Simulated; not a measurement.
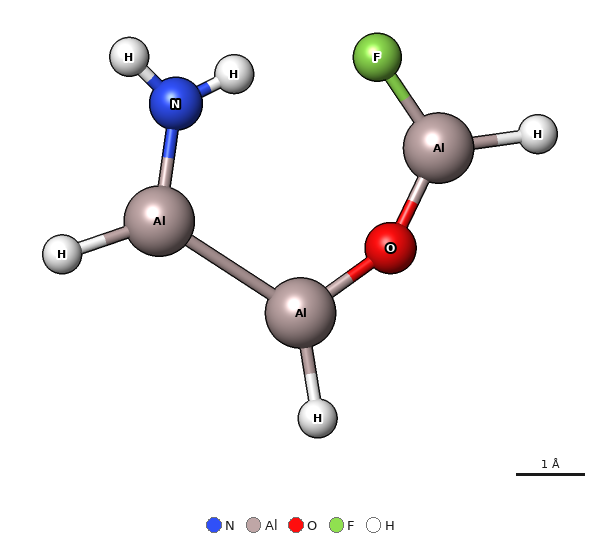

*The input geometry (ball-and-stick view, seen at a tilt). Sticks mark near contacts.*

Bond lengths as drawn: Al–Al 2.59 Å, Al–F 1.66 Å, Al–H 1.56 to 1.59 Å, Al–N 1.77 Å, Al–O 1.67 to 1.71 Å and H–N 1.01 Å.

Molecular dynamics of Al₃NH₅OF (part 1 of 2)

- system: Al₃NH₅OF
- method: UKS PBE/6-31G*

The geometry comes from this level: PBE0-D4/def2-TZVP.

## Input file
```yaml
crystal:
  periodic: [false, false, false]
  atoms:
    - {symbol: N, position_ang: [-1.696848, 1.167989, 0.061854]}
    - {symbol: Al, position_ang: [-1.202116, 0.548518, -1.520438]}
    - {symbol: Al, position_ang: [0.941199, -0.904631, -1.429228]}
    - {symbol: O, position_ang: [1.591856, -1.065523, 0.140268]}
    - {symbol: Al, position_ang: [1.559922, -0.745550, 1.778522]}
    - {symbol: F, position_ang: [0.326807, 0.193936, 2.363454]}
    - {symbol: H, position_ang: [-1.205349, 0.984873, 0.925307]}
    - {symbol: H, position_ang: [-2.502421, 1.749263, 0.233465]}
    - {symbol: H, position_ang: [-2.114284, 0.951886, -2.762314]}
    - {symbol: H, position_ang: [1.748740, -1.664265, -2.573651]}
    - {symbol: H, position_ang: [2.617691, -1.273496, 2.803460]}
basis:
  gaussian: {orbitals: "6-31G*"}
magnetization: {spin_polarized: true, initial_magnetization: 0}
hamiltonian: {xc: {name: PBE}}
md: {timestep: 1 fs, n_steps: 20, ensemble: nvt_nose_hoover, temperature: 1500, initial_velocities: maxwell_boltzmann, seed: 291}
```

Launch command:
```bash
dft run in.yaml --threads 4 --pin off --events-out ev --progress --plain --max-ram 10444MiB
```

## Output
```
Functional definition: PBE
  name "PBE"
  cite "Perdew, Burke & Ernzerhof, Phys. Rev. Lett. 77, 3865 (1996) doi:10.1103/PhysRevLett.77.3865"
  parent pbe
  parameter kappa = 0.804
  parameter beta = 0.06672455060314922
  exchange = pbe_x(kappa = kappa, mu = beta*pi^2/3)
  correlation = pbe_c(beta = beta)
1279 factors; their error is unknown
mean field evaluation 1: about -26093.1875 eV, gradient 7.0e1 eV
mean field evaluation 2: about -25953.3986 eV, gradient 1.6e2 eV
mean field evaluation 4: about -26109.8509 eV, gradient 2.4e1 eV
mean field evaluation 8: about -26111.9453 eV, gradient 2.4e-1 eV
mean field evaluation 16: about -26111.9003 eV, gradient 2.6e-4 eV
mean field -26111.90032201 eV, -959.5946375522 hartree, gradient 1.2e-5 eV, S^2 0.000000; 0 other end points of the search recorded, 0 dependent functions left out
the calculation of the forces begins
reference -26111.90038494 eV, -959.5946398648 hartree; 34, 34 occupied and 78, 78 virtual orbitals, 1279 factors
md step     0: t =     0.00 fs  T =  1500.0 K  F+E_penalty+E_count = -26111.90032201 eV  E_kin = 1.745010 eV  conserved = -26110.15531203 eV  (32 SCF iters)
these checks for a lower state are left out or cut short: starts, cluster_reference, orbital_swaps, neighbouring_geometries, increment
1279 factors; their error is unknown
mean field -26111.84606956 eV, -959.5926438114 hartree, gradient 1.9e-5 eV, S^2 0.000000; 0 other end points of the search recorded, 0 dependent functions left out
[... from here on the field's lines of each further geometry are left out, up to the last ...]
md step     1: t =     1.00 fs  T =  1455.1 K  F+E_penalty+E_count = -26111.84606956 eV  E_kin = 1.692768 eV  conserved = -26110.15330237 eV  (31 SCF iters)
md step     2: t =     2.00 fs  T =  1357.3 K  F+E_penalty+E_count = -26111.72994564 eV  E_kin = 1.579018 eV  conserved = -26110.15094162 eV  (31 SCF iters)
md step     3: t =     3.00 fs  T =  1239.2 K  F+E_penalty+E_count = -26111.59143775 eV  E_kin = 1.441656 eV  conserved = -26110.14983532 eV  (33 SCF iters)
md step     4: t =     4.00 fs  T =  1123.1 K  F+E_penalty+E_count = -26111.45452151 eV  E_kin = 1.306538 eV  conserved = -26110.14812153 eV  (34 SCF iters)
md step     5: t =     5.00 fs  T =  1030.6 K  F+E_penalty+E_count = -26111.34584872 eV  E_kin = 1.198934 eV  conserved = -26110.14719186 eV  (34 SCF iters)
md step     6: t =     6.00 fs  T =   973.3 K  F+E_penalty+E_count = -26111.27938345 eV  E_kin = 1.132312 eV  conserved = -26110.14755000 eV  (33 SCF iters)
md step     7: t =     7.00 fs  T =   949.6 K  F+E_penalty+E_count = -26111.25123324 eV  E_kin = 1.104699 eV  conserved = -26110.14728534 eV  (33 SCF iters)
md step     8: t =     8.00 fs  T =   959.7 K  F+E_penalty+E_count = -26111.26278633 eV  E_kin = 1.116422 eV  conserved = -26110.14746745 eV  (33 SCF iters)
md step     9: t =     9.00 fs  T =   993.7 K  F+E_penalty+E_count = -26111.30528427 eV  E_kin = 1.156062 eV  conserved = -26110.15076620 eV  (33 SCF iters)
md step    10: t =    10.00 fs  T =  1017.5 K  F+E_penalty+E_count = -26111.33391840 eV  E_kin = 1.183747 eV  conserved = -26110.15225014 eV  (35 SCF iters)
md step    11: t =    11.00 fs  T =  1013.1 K  F+E_penalty+E_count = -26111.32716665 eV  E_kin = 1.178577 eV  conserved = -26110.15128469 eV  (35 SCF iters)
md step    12: t =    12.00 fs  T =   986.9 K  F+E_penalty+E_count = -26111.29605578 eV  E_kin = 1.148066 eV  conserved = -26110.15136812 eV  (34 SCF iters)
md step    13: t =    13.00 fs  T =   943.2 K  F+E_penalty+E_count = -26111.24335284 eV  E_kin = 1.097247 eV  conserved = -26110.15022150 eV  (35 SCF iters)
md step    14: t =    14.00 fs  T =   896.2 K  F+E_penalty+E_count = -26111.18600165 eV  E_kin = 1.042640 eV  conserved = -26110.14826059 eV  (34 SCF iters)
md step    15: t =    15.00 fs  T =   867.1 K  F+E_penalty+E_count = -26111.15099298 eV  E_kin = 1.008679 eV  conserved = -26110.14804676 eV  (35 SCF iters)
md step    16: t =    16.00 fs  T =   861.1 K  F+E_penalty+E_count = -26111.14367015 eV  E_kin = 1.001771 eV  conserved = -26110.14853561 eV  (35 SCF iters)
md step    17: t =    17.00 fs  T =   876.6 K  F+E_penalty+E_count = -26111.16045213 eV  E_kin = 1.019734 eV  conserved = -26110.14835073 eV  (35 SCF iters)
md step    18: t =    18.00 fs  T =   909.7 K  F+E_penalty+E_count = -26111.20043099 eV  E_kin = 1.058251 eV  conserved = -26110.15092403 eV  (35 SCF iters)
md step    19: t =    19.00 fs  T =   933.3 K  F+E_penalty+E_count = -26111.22813672 eV  E_kin = 1.085688 eV  conserved = -26110.15242652 eV  (35 SCF iters)
the calculation of the forces begins
reference -26111.22441550 eV, -959.5697984459 hartree; 34, 34 occupied and 78, 78 virtual orbitals, 1279 factors
1279 factors; their error is unknown
mean field evaluation 192: about -26111.2651 eV, gradient 3.7e-1 eV
mean field -26111.22435252 eV, -959.5697961315 hartree, gradient 6.4e-6 eV, S^2 0.000000; 1 other end points of the search recorded, 0 dependent functions left out
the calculation of the forces begins
reference -26111.22441550 eV, -959.5697984459 hartree; 34, 34 occupied and 78, 78 virtual orbitals, 1279 factors
md step    20: t =    20.00 fs  T =   933.4 K  F+E_penalty+E_count = -26111.22435252 eV  E_kin = 1.085850 eV  conserved = -26110.14981421 eV  (34 SCF iters)
```

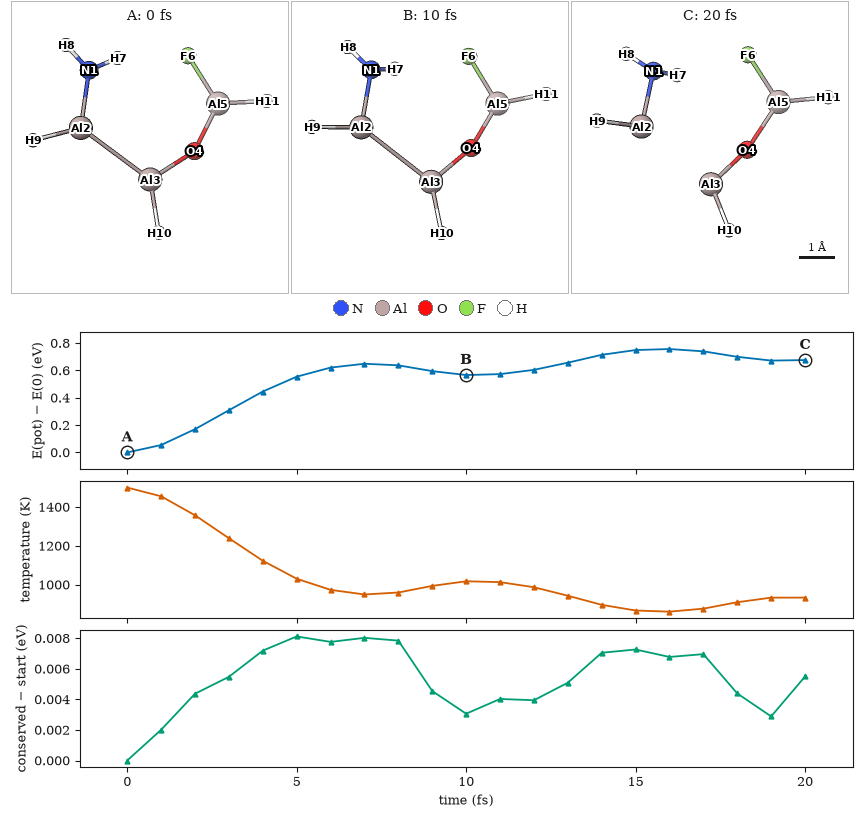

*Frames of the molecular dynamics (ball-and-stick, seen at a tilt) above the curves, on which the letters mark them.*

The trajectory kept here has 21 frames over 20 fs. The temperature starts at 1500 K, ranges from 861 to 1500 K and averages 931 K over the second half. The potential energy ends 0.676 eV above its first value. The conserved quantity stays within 0.0081 eV. After an unweighted best fit of the last frame on the first, the root-mean-square displacement is 0.37 Å, and H9 has moved furthest (0.62 Å).

```
Total energy: -26111.22441550 eV, -959.5697984459 hartree
Atom 0 at    -1.412136     1.279307     0.202645 Å, force     1.696351    -2.562797    -2.018673 eV/Å
Atom 1 at    -1.276779     0.461185    -1.504238 Å, force    -0.134183     0.428278     1.014655 eV/Å
Atom 2 at     1.029728    -0.955898    -1.531592 Å, force    -1.611967     0.226328    -0.789583 eV/Å
Atom 3 at     1.523185    -0.834771     0.073416 Å, force     1.108501    -0.050657     2.465460 eV/Å
Atom 4 at     1.542702    -0.708284     1.831860 Å, force    -0.308774    -0.083125    -1.327064 eV/Å
Atom 5 at     0.148778     0.058292     2.341168 Å, force     0.155022     0.060195     0.382479 eV/Å
Atom 6 at    -0.510333     1.290811     0.697519 Å, force    -0.583618     0.236056     0.249081 eV/Å
Atom 7 at    -1.898916     2.127100     0.216349 Å, force    -1.067438     1.930332     0.480997 eV/Å
Atom 8 at    -2.668988     0.698945    -2.363122 Å, force     0.462270    -0.122146     0.067067 eV/Å
Atom 9 at     1.606365    -2.110344    -2.454501 Å, force     0.343082    -0.112297    -0.222672 eV/Å
Atom 10 at     2.595083    -1.198608     2.933358 Å, force    -0.059247     0.049831    -0.301747 eV/Å
Dipole moment:     0.549500     0.096328     0.066266 e Å
```

## Trajectory as extended XYZ (Å, eV, eV/Å), 19 of the 21 frames kept, from step=0 to step=20
```
11
Properties=species:S:1:pos:R:3:forces:R:3 step=0 time_fs=0.0 energy=-26111.90032 temperature=1500.0
N    -1.6968    1.1680    0.0619   -0.0315   0.0265   0.0255
Al   -1.2021    0.5485   -1.5204    0.3070  -0.2908  -0.4394
Al    0.9412   -0.9046   -1.4292   -0.5051   0.2326  -0.6441
O     1.5919   -1.0655    0.1403    0.5145  -0.3876  -0.1927
Al    1.5599   -0.7456    1.7785    0.2108  -0.0415   0.5574
F     0.3268    0.1939    2.3635   -0.5190   0.4009   0.2733
H    -1.2053    0.9849    0.9253    0.3321  -0.1419   0.4830
H    -2.5024    1.7493    0.2335   -0.4796   0.3434   0.0825
H    -2.1143    0.9519   -2.7623   -0.1544   0.0780  -0.1590
H     1.7487   -1.6643   -2.5737    0.1397  -0.1267  -0.1638
H     2.6177   -1.2735    2.8035    0.1857  -0.0930   0.1774
11
Properties=species:S:1:pos:R:3:forces:R:3 step=1 time_fs=1.0 energy=-26111.84607 temperature=1455.1
N    -1.6871    1.1700    0.0636    1.0616  -0.3649   1.1992
Al   -1.2047    0.5431   -1.5188    0.0080  -0.1369  -0.7647
Al    0.9487   -0.9076   -1.4326   -0.6115   0.2684  -0.4966
O     1.5843   -1.0502    0.1497    0.5352  -0.4914  -0.8837
Al    1.5572   -0.7434    1.7733    0.3542  -0.0564   1.1494
F     0.3224    0.1835    2.3598   -0.6543   0.5250   0.3449
H    -1.1543    1.0392    0.9466   -0.1224  -0.1722  -0.6150
H    -2.4401    1.7864    0.2723   -1.0763   0.7424  -0.0084
H    -2.1760    0.9631   -2.7623    0.1512  -0.0764   0.1842
H     1.7212   -1.6897   -2.5778    0.2101  -0.1611  -0.1833
H     2.6025   -1.2617    2.8271    0.1441  -0.0766   0.0739
11
Properties=species:S:1:pos:R:3:forces:R:3 step=2 time_fs=2.0 energy=-26111.72995 temperature=1357.3
N    -1.6766    1.1718    0.0663    1.4114  -0.1014   2.1935
Al   -1.2073    0.5377   -1.5174   -0.2580   0.0077  -1.0047
Al    0.9560   -0.9104   -1.4361   -0.6858   0.2792  -0.3763
O     1.5770   -1.0351    0.1585    0.5536  -0.5938  -1.5925
Al    1.5546   -0.7412    1.7684    0.5008  -0.0702   1.7751
F     0.3177    0.1733    2.3563   -0.7770   0.6363   0.4137
H    -1.1045    1.0919    0.9619   -0.4855  -0.3441  -1.4010
H    -2.3882    1.8307    0.3111   -1.0232   0.6206  -0.2419
H    -2.2362    0.9736   -2.7605    0.4204  -0.2091   0.4484
H     1.6956   -1.7166   -2.5837    0.2524  -0.1709  -0.1687
H     2.5886   -1.2507    2.8515    0.0909  -0.0543  -0.0456
11
Properties=species:S:1:pos:R:3:forces:R:3 step=3 time_fs=3.0 energy=-26111.59144 temperature=1239.2
N    -1.6651    1.1735    0.0704    1.1351   0.6967   2.8677
Al   -1.2100    0.5322   -1.5163   -0.4785   0.1400  -1.1457
Al    0.9630   -0.9131   -1.4397   -0.7312   0.2625  -0.2952
O     1.5701   -1.0204    0.1665    0.5719  -0.6893  -2.2775
Al    1.5522   -0.7391    1.7643    0.6335  -0.0789   2.3916
F     0.3126    0.1635    2.3530   -0.8837   0.7304   0.4752
H    -1.0593    1.1413    0.9639   -0.6505  -0.5801  -1.7338
H    -2.3460    1.8809    0.3476   -0.5397   0.0183  -0.6237
H    -2.2925    0.9821   -2.7545    0.6357  -0.3145   0.6265
H     1.6725   -1.7452   -2.5913    0.2674  -0.1521  -0.1185
H     2.5756   -1.2402    2.8754    0.0400  -0.0331  -0.1666
11
Properties=species:S:1:pos:R:3:forces:R:3 step=4 time_fs=4.0 energy=-26111.45452 temperature=1123.1
N    -1.6529    1.1757    0.0765    0.6520   1.5691   3.0828
Al   -1.2129    0.5268   -1.5157   -0.6543   0.2618  -1.1827
Al    0.9697   -0.9157   -1.4435   -0.7557   0.2209  -0.2582
O     1.5635   -1.0062    0.1730    0.5918  -0.7713  -2.8907
Al    1.5501   -0.7369    1.7609    0.7396  -0.0823   2.9487
F     0.3070    0.1540    2.3500   -0.9733   0.8053   0.5261
H    -1.0203    1.1852    0.9492   -0.5914  -0.7991  -1.6346
H    -2.3089    1.9313    0.3781   -0.0649  -0.6873  -1.0043
H    -2.3426    0.9876   -2.7424    0.7934  -0.3925   0.7260
H     1.6519   -1.7752   -2.5999    0.2601  -0.1064  -0.0381
H     2.5630   -1.2300    2.8977    0.0026  -0.0182  -0.2750
```

Run time: a run of the calculation behind this (11 atoms in its input) took 49 s of wall time on 4 threads of Arm Neoverse V2. The host was shared, so the time is rough. The program was a development build.
